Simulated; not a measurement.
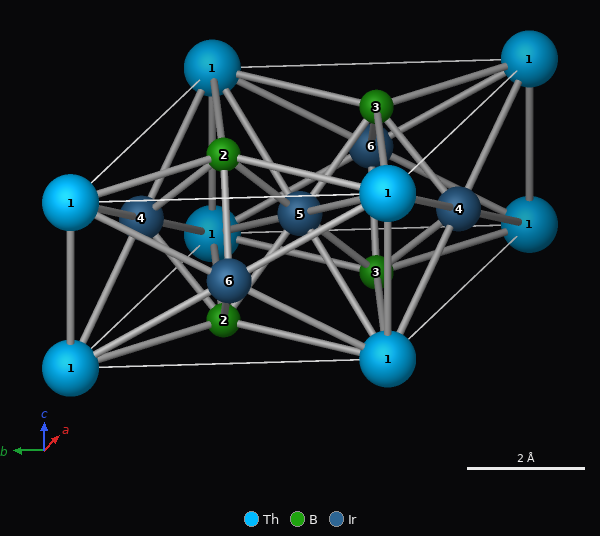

Figure 1. The structure as given in the input (ball-and-stick view of the cell of the calculation, seen at an oblique angle; atoms are numbered from 1 in the order of the input).

## ThIr3B2: single-point calculation

The run: single-point calculation of ThIr3B2 (6 atoms in the cell). Method and program: DFT, PBE, plane waves, PAW, no spin polarisation.

The structure derives from an entry of the Crystallography Open Database. Figures and captions count atoms from 1; the log counts them from 0 in places.

Input
```yaml
crystal:
  lattice:
    - [5.454072645103, 7.894089995426e-11, 0.0]
    - [-2.72703632262, 4.723365464706, 0.0]
    - [0.0, 0.0, 3.223995005002]
  atoms:
    - { symbol: Th, position: [1.606833040824e-35, 5.815425044025e-35, 0.0] }
    - { symbol: B, position: [0.3333333333333, 0.6666666666667, 0.0] }
    - { symbol: B, position: [0.6666666666667, 0.3333333333333, 0.0] }
    - { symbol: Ir, position: [0.5, 1.615587133893e-27, 0.5] }
    - { symbol: Ir, position: [0.5, 0.5, 0.5] }
    - { symbol: Ir, position: [0.0, 0.5, 0.5] }
basis:
  ecutwfc: "51.4 Ry"
  ecutrho_ratio: 6
kpoints:
  mp_grid: { grid: [6, 6, 8] }
hamiltonian:
  xc: pbe
scf:
  occupations: { method: gaussian, width: 0.05 }
output:
  forces: true
  stress: true
```

Hardware: 8 threads of Arm Neoverse V1, 24 GiB of memory available, shared host.

Command:
```bash
dft run input.yaml --threads 8 --pin off --max-ram 12288MiB --backend cpu --events-out ev --progress --plain --runs-dir out
```

The program's output
```
Engine: dft, aarch64-unknown-linux-gnu
Pseudopotentials: kind: paw
Pseudopotential: Th, paw, valence charge 12, recommended cutoff 420 eV (normal), Th.paw
Pseudopotential: B, paw, valence charge 3, recommended cutoff 420 eV (normal), B.paw
Pseudopotential: Ir, paw, valence charge 17, recommended cutoff 420 eV (normal), Ir.paw
Functional definition: PBE
  parameter kappa = 0.804
  parameter beta = 0.06672455060314922
  exchange = pbe_x(kappa = kappa, mu = beta*pi^2/3)
  correlation = pbe_c(beta = beta)
Crystal: 6 atoms, lattice volume = 83.055 Å³
Basis set: ecut = 699.3326265218916 eV, 3499 PW (Γ), exchange–correlation on 120×120×72 points (8 copies of the dense FFT grid, shifted against one another)
Bands: 41, of which v1, the nominal top of the filled ones, is band 35 counted from 1 (34 counted from 0)
Symmetry: 24 space group operations
Space group: P6/mmm (ITA 191), of the structure as read, at distance tolerance 4.4e-5 Å
k-points: 35 of 288
Non-local potential: Th, projectors of the file, l = 0: 3, l = 1: 2, l = 2: 2, l = 3: 3
Non-local potential: B, projectors of the file, l = 0: 2, l = 1: 2, l = 2: 1
Non-local potential: Ir, projectors of the file, l = 0: 3, l = 1: 2, l = 2: 2, l = 3: 1
PAW form: soft (Blöchl's): semilocal exchange-correlation on the pseudo side does not see the compensation charge
PAW one-centre angular grid: Th, 590 points (default); XC on 64 Gauss nodes
PAW one-centre angular grid: B, 110 points (default); XC on 64 Gauss nodes
PAW one-centre angular grid: Ir, 590 points (default); XC on 64 Gauss nodes
Initial density: superposition of atomic densities (neutral atoms: chi_scale 0, normalization atom), corrected by the library's trained network
Initial wavefunctions: pseudopotential atomic-orbital guess
Functional: x = pbe(κ = 0.804, μ = 0.2195149727645171), c = pbe(β = 0.06672455060314922)
SCF iter   1: F=—  HF=-49355.578839 eV  |F-HF|=—  |Δ(HF+E_count)|=         —  Δρ=3.75e-3  dr2=3.98e-3  ethr=1.77e-3  ⟨swp⟩=4.9  Hψ=4966  notcnv=0
preconditioner: auto → Kerker (q_TF=auto, 2.645 Å⁻¹)  [metal: Δε(μ)=0.036 eV  Ē_g=7.933 eV  σ=0.050 eV  W_gap=0.36  n_scr=26 (ndim 8)  ℏωp=26.7 eV  f_vac=0.000  D(μ)=3.23/eV (n_scr^D=26)]
SCF iter   2: F=—  HF=-49355.581124 eV  |F-HF|=—  |Δ(HF+E_count)|=   2.28e-3  Δρ=2.07e-3  dr2=1.45e-3  ethr=5.76e-6  ⟨swp⟩=2.1  Hψ=2573  notcnv=0  defer=1
SCF iter   3: F=—  HF=-49355.581637 eV  |F-HF|=—  |Δ(HF+E_count)|=   5.13e-4  Δρ=2.80e-4  dr2=6.65e-5  ethr=2.11e-6  ⟨swp⟩=2.0  Hψ=2113  notcnv=0  defer=1
SCF iter   4: F=—  HF=-49355.581564 eV  |F-HF|=—  |Δ(HF+E_count)|=   7.35e-5  Δρ=9.13e-5  dr2=6.41e-6  ethr=9.64e-8  ⟨swp⟩=2.3  Hψ=2051  notcnv=0  defer=1
SCF iter   5: F=—  HF=-49355.581562 eV  |F-HF|=—  |Δ(HF+E_count)|=   1.04e-6  Δρ=2.26e-5  dr2=5.29e-7  ethr=9.29e-9  ⟨swp⟩=2.0  Hψ=2117  notcnv=0  defer=1
SCF iter   6: F=-49355.581562 eV  HF=-49355.581562 eV  |F-HF|=3.01e-9  |Δ(HF+E_count)|=   4.75e-8  Δρ=3.59e-6  dr2=9.99e-9  ethr=1.45e-10  ⟨swp⟩=4.9  Hψ=4956  notcnv=0
SCF 1 converged in 6 iterations: F = -49355.581562 eV  dr2 = 9.99e-9
  greatest PAW one-centre occupation: 1.000 electrons in one spin orbital (limit 2), on the Ir atom at site 5 (counted from 0), in its partial waves of l = 0
```

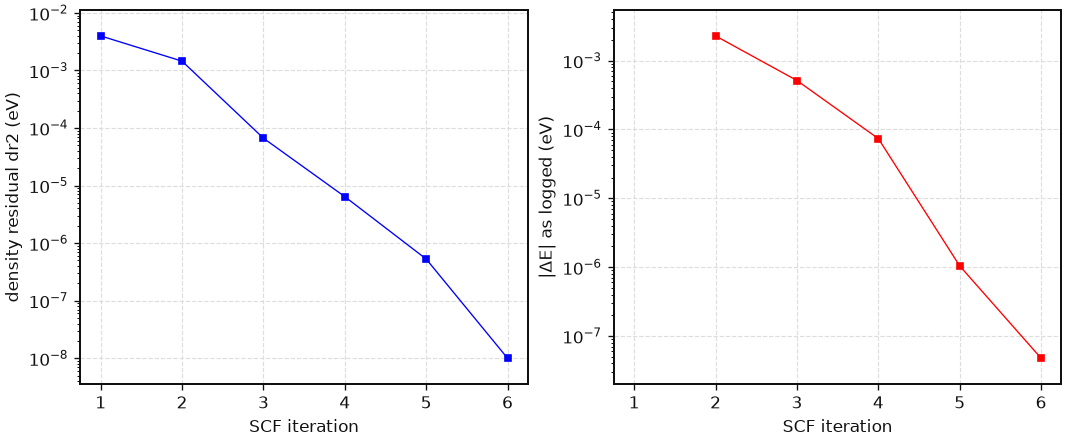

Figure 2. Convergence of the self-consistent field: density residual dr2 and size of the energy change against the SCF iteration. The residual falls at every step.

```
SCF converged after 6 iterations
Free energy (F): -49355.581562 eV
Harris-Foulkes:  -49355.581562 eV  (|F-HF|=3.01e-9)
Internal energy: -49355.577446 eV  (E = F + TS)
E sigma→0 (E₀):  -49355.579504 eV
Entropy (-TS):   -0.004117 eV (-0.686 meV/atom)
Fermi energy:    21.202023 eV
--- Per-component energies (eV) ---
  E_band       = -328.595438
  E_kinetic    = 2196.882645
  E_local      = -4788.851873  (includes V_loc(G=0)·N_el)
  E_nonlocal   = 399.730666
  E_hartree    = 1885.683903
  E_xc         = -1260.626626
  E_vxc        = -1159.046997  (∫ρ·V_xc dr)
  E_paw        = -39876.863902  (= ΣΔE_a)
  E_vpaw       = -748.680334  (= ΣTr[D̂ρ^β])
  E_aug_tail   = -0.000002  (compensation charges beyond the density's cutoff)
  E_ewald      = -7911.532257
  E_smearing   = -0.004117  (= −TS)
  E_closure    = 0.000000  (closes the sum)
  Σ components = -49355.581562   (vs F -49355.581562, Δ=0.00e0)
--- Forces (eV/Å), atoms counted from 1 ---
  atom   1  Th    -0.00000000     0.00000000     0.00000000
  atom   2  B      0.00000000     0.00000000    -0.00000000
  atom   3  B     -0.00000000    -0.00000000     0.00000000
  atom   4  Ir    -0.00000000    -0.00000000     0.00000000
  atom   5  Ir    -0.00000000    -0.00000000     0.00000000
  atom   6  Ir     0.00000000     0.00000000     0.00000000
  max |Σ_I F_I| component: 1.85e-17 eV/Å
--- Stress (GPa, compression-positive) ---
        4.436658      -0.000000      -0.000000
        0.000000       4.436658      -0.000000
        0.000000      -0.000000       4.436783
  P = ⅓ Tr σ = 4.4367 GPa (44.367 kbar)
```

Key numbers

- outcome: converged
- space group (tolerance 0.01 Å): P6/mmm (191)
- electrons treated: 69
- free energy: −49355.5816 eV
- Fermi energy: 21.202 eV
- pressure: 4.44 GPa
- largest force (length of the vector): under 0.001 eV/Å
- wall time: 2.2 s (CPU time 15 s)
- peak memory: 0.84 GiB

Remarks

Settings chosen away from the usual ones: basis.ecutrho_ratio = 6, basis.ecutwfc = "51.4 Ry". Spin–orbit coupling is left out, which matters for Ir and Th.
